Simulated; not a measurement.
# Band structure of Cu₃N

Cu₃N, cubic, space group Pm3̄m (No. 221), a = 3.807 Å. These bands were calculated with the PBEsol functional (a plane-wave cutoff of 1252 eV and 6 × 6 × 6 k-points). Dots are the computed points. Zero is the top of the valence band.

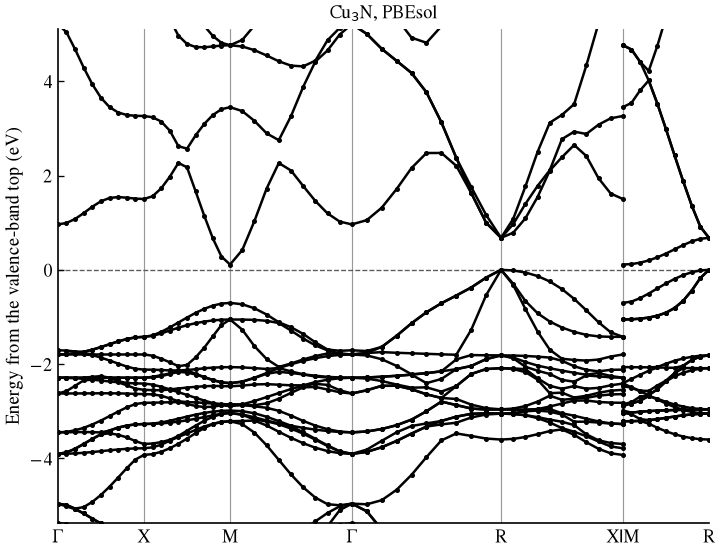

Along this path the valence-band top lies at R and the conduction-band bottom at M. The gap between them is 0.11 eV and indirect; the smallest vertical gap is 0.63 eV, between R and M (about 40 % of the way from R). Gaps from PBEsol tend to fall short of measured ones, often by a third or more.

| point | highest filled (eV) | lowest empty (eV) | difference (eV) |
| --- | --- | --- | --- |
| Γ | −1.71 | 0.96 | 2.67 |
| X | −1.42 | 1.50 | 2.92 |
| M | −0.70 | 0.11 | 0.81 |
| R | 0.00 | 0.68 | 0.68 |

Cost of the run (SCF, optical response and bands, PBEsol, Cu3N, 4 atoms, k-mesh 6×6×6, cutoff 1251.7 eV, dense mesh 10×10×10): 43 s of wall time on 4 threads of AMD EPYC 7B13 (Zen 3), shared host.
